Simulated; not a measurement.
## Run report: FeCo₃, single-point calculation

FeCo₃ (4 atoms in the cell), computed with DFT, r2SCAN, plane waves, PAW, Ueff = 1 eV on Co d, spin-polarised.

The structure derives from a Materials Project entry. Figures and captions count atoms from 1; the log counts them from 0 in places.

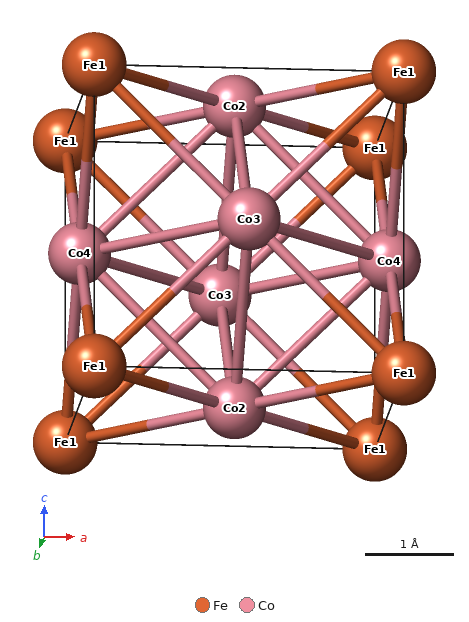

The structure (ball-and-stick view of the cell of the calculation, seen at an oblique angle; atoms are numbered from 1 in the order of the input). Near neighbours in the crystal (not all of them lie inside the picture): Fe has 12 Co at 2.53 Å; Co has 8 Co at 2.53 Å and 4 Fe at 2.53 Å.

The input
```yaml
crystal:
  lattice:
    - [3.5721157895, 0.0, 0.0]
    - [0.0, 3.5721157895, 0.0]
    - [0.0, 0.0, 3.5721157895]
  atoms:
    - { symbol: Fe, position: [0.0, 0.0, 0.0], spin: 3.21 }
    - { symbol: Co, position: [0.5, 0.5, 0.0], spin: 2.09 }
    - { symbol: Co, position: [0.5, 0.0, 0.5], spin: 2.09 }
    - { symbol: Co, position: [0.0, 0.5, 0.5], spin: 2.09 }
basis:
  ecutwfc: "800 eV"
kpoints:
  mp_grid: { grid: [12, 12, 12] }
hamiltonian:
  xc: r2scan
  hubbard: { sites: [{ species: Co, l: d, u_eff: 1.0 }], double_counting: fll }
scf:
  occupations: { method: gaussian, width: 0.1 }
output:
  forces: true
  eigenvalues: true
  stress: true
magnetization:
  spin_polarized: true
```

Run as:
```bash
dft run input.yaml --threads 1 --pin off --max-ram 2560MiB --backend cpu --events-out ev --progress --plain --runs-dir out
```

Output
```
Fe: projections on atomic orbitals take those of the free atom [Ne] 3s2 3p6 3d6 4s2, of charge +0.00 (hamiltonian.pseudopotentials.projection_atoms); the dataset's partial waves leave at most 1.1e-6 of an orbital's norm unspanned inside its sphere
Co: projections on atomic orbitals take those of the free atom [Ne] 3s2 3p6 3d7 4s2, of charge +0.00 (hamiltonian.pseudopotentials.projection_atoms); the dataset's partial waves leave at most 1.4e-6 of an orbital's norm unspanned inside its sphere
Engine: dft, x86_64-unknown-linux-gnu
Pseudopotentials: kind: paw
Pseudopotential: Fe, paw, valence charge 16, recommended cutoff 500 eV (meta_gga), Fe.paw
Pseudopotential: Co, paw, valence charge 17, recommended cutoff 500 eV (meta_gga), Co.paw
Functional definition: r2SCAN
  parameter k0 = 0.174
  parameter k1 = 0.065
  parameter a1 = 4.9479
  exchange = r2scan_x(k0 = k0, k1 = k1, a1 = a1)
  correlation = r2scan_c
Crystal: 4 atoms, lattice volume = 45.580 Å³
Basis set: ecut = 800 eV, 2325 PW (Γ), exchange–correlation on 144×144×144 points (64 copies of the dense FFT grid, shifted against one another)
Bands: 46, of which v1, the nominal top of the filled ones, is band 34 counted from 1 (33 counted from 0)
Symmetry: 48 space group operations
Space group: Pm-3m (ITA 221), of the structure as read, at distance tolerance 3.6e-5 Å
Magnetic group: BNS 221.92 (UNI 1594), of the structure as read, at distance tolerance 3.6e-5 Å
k-points: 84 of 1728
Non-local potential: Fe, projectors of the file, l = 0: 3, l = 1: 2, l = 2: 3, l = 3: 1
Non-local potential: Co, projectors of the file, l = 0: 3, l = 1: 2, l = 2: 3, l = 3: 1
PAW form: soft (Blöchl's): semilocal exchange-correlation on the pseudo side does not see the compensation charge
PAW frozen core: Fe, regenerated for the run's functional (the file was generated under x = pbe(κ = 0.804, μ = 0.2195149727645171), c = pbe(β = 0.06672455060314922))
PAW frozen core: Co, regenerated for the run's functional (the file was generated under x = pbe(κ = 0.804, μ = 0.2195149727645171), c = pbe(β = 0.06672455060314922))
PAW one-centre angular grid: Fe, 590 points (default); XC on 160 Gauss nodes
PAW one-centre angular grid: Co, 590 points (default); XC on 160 Gauss nodes
Initial density: superposition of atomic densities (chi_scale 0.1, normalization cell)
Starting moments: Σ|m| = 9.48 μB on 4 of 4 sites
Initial wavefunctions: pseudopotential atomic-orbital guess
Functional: x = r2scan, c = r2scan; τ floored in thin density (d = 2e-4 eV/Å³)
iter 1 solved again at ethr=2.75e-3 eV; its pass at ethr=3.10e-3 eV (dr2=1.84e0 eV) is discarded
SCF iter   1: F=—  HF=-19876.845430 eV  |F-HF|=—  |Δ(HF+E_count)|=         —  Δρ=5.12e-2 (↑3.33e-2 ↓5.12e-2)  dr2=1.85e0  dr2_τ=1.70e-1  dr2_m=3.48e-1  M=8.405 μB ∫|m|=8.626 μB  β_m=0.30  ethr=2.75e-3  ⟨swp⟩=1.3  Hψ=34515  notcnv=0
preconditioner: auto → Kerker (q_TF=auto, 2.909 Å⁻¹)  [metal: Δε(μ)=0.009 eV  Ē_g=9.627 eV  σ=0.100 eV  W_gap=0.05  n_scr=18 (ndim 8)  ℏωp=32.5 eV  f_vac=0.000  D(μ)=4.08/eV (n_scr^D=56)]
spin=Collinear: Kerker preconditioning applied to the charge; magnetization (m = ρ↑ − ρ↓) channel mixes plain (no charge-response kernel on spin).
SCF iter   2: F=—  HF=-19877.604010 eV  |F-HF|=—  |Δ(HF+E_count)|=   7.59e-1  Δρ=5.47e-2 (↑1.91e-2 ↓5.47e-2)  dr2=7.50e-1  dr2_τ=1.75e-2  dr2_m=4.61e-1  M=8.402 μB ∫|m|=8.809 μB  β_m=0.30  ethr=2.75e-3  ⟨swp⟩=2.2  Hψ=10829  notcnv=0  κ⁻¹=1.0e0(r=1)
SCF iter   3: F=—  HF=-19877.956690 eV  |F-HF|=—  |Δ(HF+E_count)|=   3.53e-1  Δρ=2.76e-2 (↑1.78e-2 ↓2.76e-2)  dr2=1.16e-1  dr2_τ=1.89e-2  dr2_m=1.81e-1  M=8.342 μB ∫|m|=8.885 μB  β_m=0.30  ethr=1.12e-3  ⟨swp⟩=2.0  Hψ=10340  notcnv=0  defer=484  κ⁻¹=8.6e-3(r=2)
SCF iter   4: F=—  HF=-19878.211317 eV  |F-HF|=—  |Δ(HF+E_count)|=   2.55e-1  Δρ=2.24e-2 (↑1.60e-2 ↓2.24e-2)  dr2=3.82e-2  dr2_τ=4.94e-3  dr2_m=1.35e-1  M=8.324 μB ∫|m|=8.982 μB  β_m=0.30  ethr=1.73e-4  ⟨swp⟩=2.1  Hψ=11784  notcnv=0  defer=646  κ⁻¹=2.1e-4(r=3)
SCF iter   5: F=—  HF=-19878.436262 eV  |F-HF|=—  |Δ(HF+E_count)|=   2.25e-1  Δρ=1.96e-2 (↑1.96e-2 ↓1.57e-2)  dr2=3.34e-2  dr2_τ=3.71e-3  dr2_m=1.22e-1  M=8.315 μB ∫|m|=9.075 μB  β_m=1.00  ethr=5.71e-5  ⟨swp⟩=2.0  Hψ=14211  notcnv=0  defer=650  κ⁻¹=2.5e-5(r=4)
SCF iter   6: F=—  HF=-19878.600453 eV  |F-HF|=—  |Δ(HF+E_count)|=   1.64e-1  Δρ=7.31e-3 (↑7.31e-3 ↓6.50e-3)  dr2=8.95e-3  dr2_τ=3.20e-4  dr2_m=1.53e-2  M=8.275 μB ∫|m|=9.282 μB  β_m=1.00  ethr=4.98e-5  ⟨swp⟩=2.0  Hψ=15453  notcnv=0  defer=650  κ⁻¹=5.5e-6(r=5)
SCF iter   7: F=—  HF=-19878.666191 eV  |F-HF|=—  |Δ(HF+E_count)|=   6.57e-2  Δρ=3.98e-3 (↑1.91e-3 ↓3.98e-3)  dr2=1.40e-3  dr2_τ=8.42e-5  dr2_m=2.70e-3  M=8.280 μB ∫|m|=9.357 μB  β_m=1.00  ethr=1.34e-5  ⟨swp⟩=2.1  Hψ=12563  notcnv=0  defer=645  κ⁻¹=1.2e-6(r=6)
SCF iter   8: F=—  HF=-19878.720574 eV  |F-HF|=—  |Δ(HF+E_count)|=   5.44e-2  Δρ=3.62e-3 (↑1.34e-3 ↓3.62e-3)  dr2=2.60e-3  dr2_τ=5.03e-5  dr2_m=7.39e-4  M=8.297 μB ∫|m|=9.394 μB  β_m=1.00  ethr=2.09e-6  ⟨swp⟩=2.1  Hψ=13936  notcnv=0  defer=645  κ⁻¹=1.1e-6(r=7)
SCF iter   9: F=—  HF=-19878.762383 eV  |F-HF|=—  |Δ(HF+E_count)|=   4.18e-2  Δρ=2.78e-3 (↑1.05e-3 ↓2.78e-3)  dr2=1.88e-3  dr2_τ=4.87e-5  dr2_m=3.87e-4  M=8.310 μB ∫|m|=9.413 μB  β_m=1.20  ethr=2.09e-6  ⟨swp⟩=2.0  Hψ=12783  notcnv=0  defer=643
Mixer restart at iter 9: flushing history
spin-set hold released at iteration 9 (site moments contracting): the magnetisation degrees of freedom join the quasi-Newton model from the next iteration; the mixer history was flushed
SCF iter  10: F=—  HF=-19878.789150 eV  |F-HF|=—  |Δ(HF+E_count)|=   2.68e-2  Δρ=2.58e-3 (↑1.27e-3 ↓2.58e-3)  dr2=2.12e-3  dr2_τ=3.56e-5  dr2_m=2.34e-4  M=8.317 μB ∫|m|=9.423 μB  β_m=1.20  ethr=2.09e-6  ⟨swp⟩=2.0  Hψ=12522  notcnv=0  defer=643  κ⁻¹=1.0e0(r=1)
SCF iter  11: F=—  HF=-19878.814616 eV  |F-HF|=—  |Δ(HF+E_count)|=   2.55e-2  Δρ=2.19e-3 (↑1.37e-3 ↓2.19e-3)  dr2=8.77e-4  dr2_τ=2.29e-5  dr2_m=1.36e-4  M=8.326 μB ∫|m|=9.432 μB  β_m=1.20  ethr=2.09e-6  ⟨swp⟩=2.0  Hψ=12881  notcnv=0  defer=643  κ⁻¹=4.8e-1(r=2)
SCF iter  12: F=—  HF=-19878.847782 eV  |F-HF|=—  |Δ(HF+E_count)|=   3.32e-2  Δρ=2.12e-3 (↑1.54e-3 ↓2.12e-3)  dr2=1.14e-3  dr2_τ=3.52e-5  dr2_m=1.21e-4  M=8.341 μB ∫|m|=9.441 μB  β_m=1.20  ethr=1.31e-6  ⟨swp⟩=2.4  Hψ=14059  notcnv=0  defer=643  κ⁻¹=3.4e-2(r=3)
SCF iter  13: F=—  HF=-19878.852265 eV  |F-HF|=—  |Δ(HF+E_count)|=   4.48e-3  Δρ=1.61e-3 (↑1.14e-3 ↓1.61e-3)  dr2=8.77e-4  dr2_τ=1.73e-5  dr2_m=4.82e-5  M=8.343 μB ∫|m|=9.433 μB  β_m=1.20  ethr=1.31e-6  ⟨swp⟩=2.2  Hψ=12123  notcnv=0  defer=634  κ⁻¹=3.1e-2(r=4)
SCF iter  14: F=—  HF=-19878.856145 eV  |F-HF|=—  |Δ(HF+E_count)|=   3.88e-3  Δρ=5.92e-4 (↑4.66e-4 ↓5.92e-4)  dr2=1.79e-4  dr2_τ=2.69e-6  dr2_m=1.05e-5  M=8.344 μB ∫|m|=9.418 μB  β_m=1.20  ethr=1.31e-6  ⟨swp⟩=2.0  Hψ=11524  notcnv=0  defer=634  κ⁻¹=8.8e-3(r=5)
SCF iter  15: F=—  HF=-19878.856630 eV  |F-HF|=—  |Δ(HF+E_count)|=   4.85e-4  Δρ=2.70e-4 (↑2.70e-4 ↓2.51e-4)  dr2=5.47e-5  dr2_τ=1.27e-6  dr2_m=1.05e-6  M=8.342 μB ∫|m|=9.409 μB  β_m=1.20  ethr=2.67e-7  ⟨swp⟩=2.0  Hψ=12066  notcnv=0  defer=634  κ⁻¹=1.6e-3(r=6)
SCF iter  16: F=—  HF=-19878.856718 eV  |F-HF|=—  |Δ(HF+E_count)|=   8.82e-5  Δρ=1.38e-4 (↑1.36e-4 ↓1.38e-4)  dr2=1.87e-5  dr2_τ=2.12e-7  dr2_m=1.24e-6  M=8.341 μB ∫|m|=9.405 μB  β_m=1.20  ethr=8.17e-8  ⟨swp⟩=2.0  Hψ=12760  notcnv=0  defer=634  κ⁻¹=6.7e-4(r=7)
SCF iter  17: F=—  HF=-19878.856731 eV  |F-HF|=—  |Δ(HF+E_count)|=   1.29e-5  Δρ=7.87e-5 (↑6.06e-5 ↓7.87e-5)  dr2=7.92e-6  dr2_τ=7.32e-8  dr2_m=1.71e-7  M=8.341 μB ∫|m|=9.404 μB  β_m=1.20  ethr=2.79e-8  ⟨swp⟩=2.0  Hψ=12472  notcnv=0  defer=634  κ⁻¹=1.2e-4(r=8)
SCF iter  18: F=—  HF=-19878.856729 eV  |F-HF|=—  |Δ(HF+E_count)|=   2.00e-6  Δρ=4.86e-5 (↑4.86e-5 ↓4.30e-5)  dr2=3.03e-6  dr2_τ=4.24e-8  dr2_m=8.37e-8  M=8.341 μB ∫|m|=9.405 μB  β_m=1.20  ethr=1.18e-8  ⟨swp⟩=1.0  Hψ=7094  notcnv=0  defer=634  κ⁻¹=9.3e-5(r=8)
SCF iter  19: F=—  HF=-19878.856730 eV  |F-HF|=—  |Δ(HF+E_count)|=   2.19e-7  Δρ=2.68e-5 (↑2.45e-5 ↓2.68e-5)  dr2=4.78e-7  dr2_τ=6.97e-9  dr2_m=4.51e-8  M=8.341 μB ∫|m|=9.404 μB  β_m=1.20  ethr=4.53e-9  ⟨swp⟩=2.0  Hψ=11643  notcnv=0  defer=634  κ⁻¹=2.4e-5(r=8)
SCF iter  20: F=—  HF=-19878.856730 eV  |F-HF|=—  |Δ(HF+E_count)|=   2.66e-7  Δρ=1.95e-5 (↑1.95e-5 ↓1.65e-5)  dr2=2.64e-7  dr2_τ=3.48e-9  dr2_m=6.15e-9  M=8.341 μB ∫|m|=9.404 μB  β_m=1.20  ethr=7.14e-10  ⟨swp⟩=1.5  Hψ=8329  notcnv=0  defer=634  κ⁻¹=2.6e-5(r=8)
SCF iter  21: F=-19878.856730 eV  HF=-19878.856730 eV  |F-HF|=4.72e-8  |Δ(HF+E_count)|=   1.48e-7  Δρ=8.52e-6 (↑8.52e-6 ↓8.32e-6)  dr2=5.45e-8  dr2_τ=1.50e-9  dr2_m=3.35e-9  M=8.341 μB ∫|m|=9.404 μB  ethr=1.49e-10  ⟨swp⟩=8.4  Hψ=31484  notcnv=0
SCF 1 converged in 21 iterations: F = -19878.856730 eV  dr2 = 5.45e-8
  greatest PAW one-centre occupation: 1.005 electrons in one spin orbital (limit 2), on the Co atom at site 3 (counted from 0), in its partial waves of l = 1
```

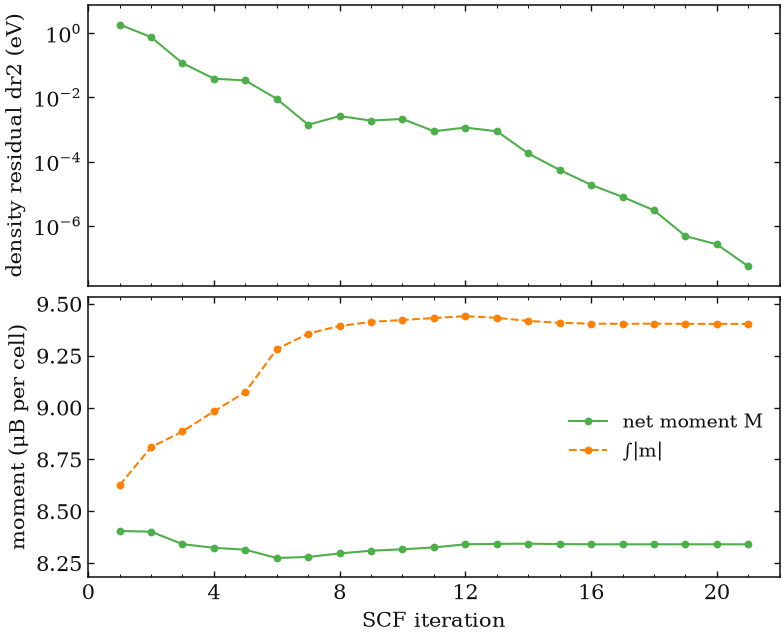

Convergence of the self-consistent field: density residual dr2 and magnetic moment against the SCF iteration. The residual falls almost steadily, with no more than small rises. The net moment goes from 8.4 to 8.3 μB per cell.

```
this state was not tested for a lower state beside it, because the mixer in use, unlike msr1, does not test its closes by its own steps (another_mixer; see scf.mixing.algorithm and scf.lower_state_search)
SCF converged after 21 iterations
Magnetization: 8.3406 μB (37.6703 up, 29.3297 down)
Absolute magnetization: 9.4079 μB (∫|ρ↑−ρ↓|, with the PAW one-centre terms)
Spin contamination: 0.3184 ħ² per cell (⟨S²⟩ above its minimum at these occupations)
Per-site moments (μB) at R_I (Å): [(2.981186605100783, 1.0419202603998325), (1.9413060392329238, 1.0419202603998325), (1.941306039232924, 1.0419202603998325), (1.9413060392329238, 1.0419202603998325)]
Free energy (F): -19878.856730 eV
Harris-Foulkes:  -19878.856730 eV  (|F-HF|=4.72e-8)
Internal energy: -19878.845599 eV  (E = F + TS)
E sigma→0 (E₀):  -19878.851165 eV
Entropy (-TS):   -0.011131 eV (-2.783 meV/atom)
Fermi energy:    18.122306 eV
--- Per-component energies (eV) ---
  E_band       = -1094.323168
  E_kinetic    = 1706.392004
  E_local      = -10800.538146  (includes V_loc(G=0)·N_el)
  E_nonlocal   = 1598.973079
  E_hartree    = 4529.246713
  E_xc         = -584.134581
  E_vxc        = -854.942363  (∫ρ·V_xc dr)
  E_hubbard    = 1.661549  (on-site DFT+U / exact-exchange correction)
  E_vhub       = -8.335376  (the Hubbard potential's part of the band-sum identity)
  E_paw        = -5955.064766  (= ΣΔE_a)
  E_vpaw       = -1850.449843  (= ΣTr[D̂ρ^β])
  E_aug_tail   = -0.000108  (compensation charges beyond the density's cutoff)
  E_vtau       = 56.097523  (kinetic-family band-sum trace: ∫τ·v_τ [+ j·A + Jᵃ·Aᵃ] dr)
  E_ewald      = -10374.206250
  E_core_change = -1.175094  (= ΣΔE_core)
  E_smearing   = -0.011131  (= −TS)
  E_closure    = -0.000000  (closes the sum)
  Σ components = -19878.856730   (vs F -19878.856730, Δ=0.00e0)
--- Forces (eV/Å), atoms counted from 1 ---
  atom   1  Fe    -0.00000000     0.00000000     0.00000000
  atom   2  Co     0.00000000    -0.00000000     0.00000000
  atom   3  Co     0.00000000    -0.00000000    -0.00000000
  atom   4  Co     0.00000000    -0.00000000     0.00000000
  max |Σ_I F_I| component: 2.12e-28 eV/Å
--- Stress (GPa, compression-positive) ---
       -2.713174       0.000000       0.000000
        0.000000      -2.713174       0.000000
        0.000000      -0.000000      -2.713174
  P = ⅓ Tr σ = -2.7132 GPa (-27.132 kbar)
--- Band table (eV; the first three rows and the last of 168) ---
  k-point 0 ↑: bands = ["-82.1704", "-82.1285", "-82.1285", "-74.7630", "-44.1123", "-44.1123", "-44.1123", "-43.8770", "-43.8770", "-43.8770", "-43.8672", "-43.8672", "-43.8672", "-39.4403", "-39.4403", "-39.4403", "8.7424", "11.6940", "11.7512", "11.7512", "12.5802", "12.5802", "12.5802", "14.4648", "14.4648", "14.4648", "15.0197", "15.0197", "15.6845", "15.9099", "15.9099", "16.5119", "16.5119", "16.5119", "16.7287", "16.7287", "16.7287", "20.3016", "20.3016", "20.3016", "27.0640", "27.0640", "27.1217", "32.5113", "32.5113", "32.5114"]
  k-point 1 ↑: bands = ["-82.1697", "-82.1291", "-82.1285", "-74.7630", "-44.1112", "-44.1112", "-44.1103", "-43.8775", "-43.8775", "-43.8771", "-43.8694", "-43.8678", "-43.8678", "-39.4407", "-39.4404", "-39.4404", "8.8351", "11.7314", "11.7855", "11.7989", "12.6096", "12.6152", "12.6152", "14.4295", "14.4926", "14.4926", "14.9884", "15.0308", "15.6535", "15.8715", "15.8870", "16.3689", "16.3689", "16.5120", "16.6239", "16.6239", "16.7287", "19.7842", "20.5743", "20.5743", "27.0860", "27.1204", "27.7318", "32.1121", "32.1121", "32.2168"]
  k-point 2 ↑: bands = ["-82.1678", "-82.1309", "-82.1284", "-74.7629", "-44.1079", "-44.1079", "-44.1044", "-43.8794", "-43.8794", "-43.8775", "-43.8758", "-43.8692", "-43.8692", "-39.4420", "-39.4407", "-39.4407", "9.1092", "11.8187", "11.8981", "11.9357", "12.6961", "12.7201", "12.7201", "14.3269", "14.5751", "14.5751", "14.8992", "15.0629", "15.5554", "15.7604", "15.8293", "15.9355", "15.9355", "16.4468", "16.4468", "16.5122", "16.7290", "18.6222", "21.2660", "21.2660", "27.1542", "27.1803", "29.2838", "30.9945", "30.9945", "31.5043"]
  k-point 83 ↓: bands = ["-78.9441", "-78.9441", "-78.9441", "-70.2409", "-41.0384", "-40.8936", "-40.8936", "-40.8936", "-40.7658", "-40.7658", "-40.7058", "-40.7058", "-40.7058", "-34.9602", "-34.9602", "-34.9602", "13.2827", "13.4574", "13.4574", "13.4574", "16.9443", "17.0224", "17.0224", "17.0344", "17.0344", "17.0344", "17.2897", "17.2897", "17.2897", "17.8187", "17.8187", "17.8187", "19.9529", "19.9529", "19.9529", "20.0138", "20.0138", "20.2497", "20.2497", "20.2497", "25.3269", "25.3269", "25.3269", "25.4437", "38.9916", "38.9916"]
Occupation matrices written to [file]
```

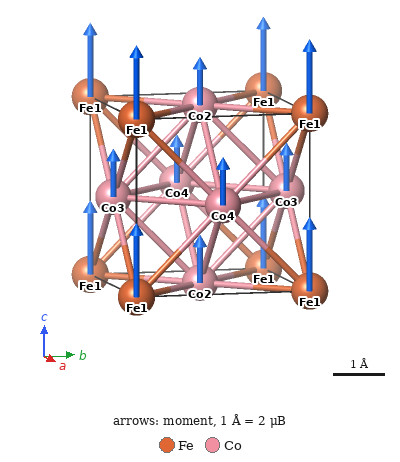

Magnetic moments of the sites as blue arrows (ball-and-stick view of the cell of the calculation, seen slightly off an axis; atoms are numbered from 1 in the order of the input); small moments hardly show. The run is collinear, so the axis drawn is arbitrary. Site moments: Fe1 (2.98 μB); all 3 Co atoms (1.94 μB). They are counted near the atoms and needn't add up to the moment of the cell.

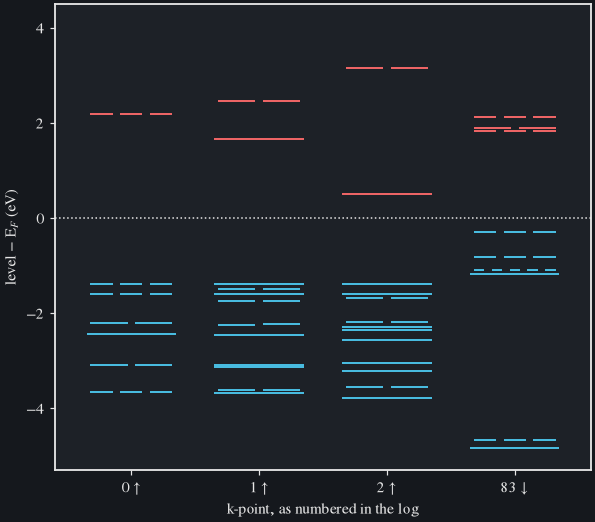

Kohn–Sham levels near the Fermi level (dotted) at the few k-points that the log prints; levels within 0.02 eV of each other stand side by side. The system is metallic on the full mesh.

Results in brief

- outcome: converged
- space group (tolerance 0.01 Å): Pm-3m (221)
- electrons treated: 67
- free energy: −19878.8567 eV
- Fermi energy: 18.122 eV
- gap on the k-point mesh: none (metallic)
- net moment of the cell: 8.34 μB
- integrated absolute moment: 9.41 μB
- pressure: −2.71 GPa
- largest force (length of the vector): under 0.001 eV/Å
- hardware: 1 thread of Intel Xeon @ 2.50GHz (Skylake/Cascade Lake), 64 GiB of memory available, shared host
- wall time: 3.3 min
- peak memory: 1.3 GiB

Settings chosen away from the usual ones: hamiltonian.hubbard set to {"sites": [{"species": "Co", "l": "d", "u_eff": 1.0}], "double_counting": "fll"}; basis.ecutwfc set to 800 eV (from 500). Warnings of the run: the state was not tested for a lower one.
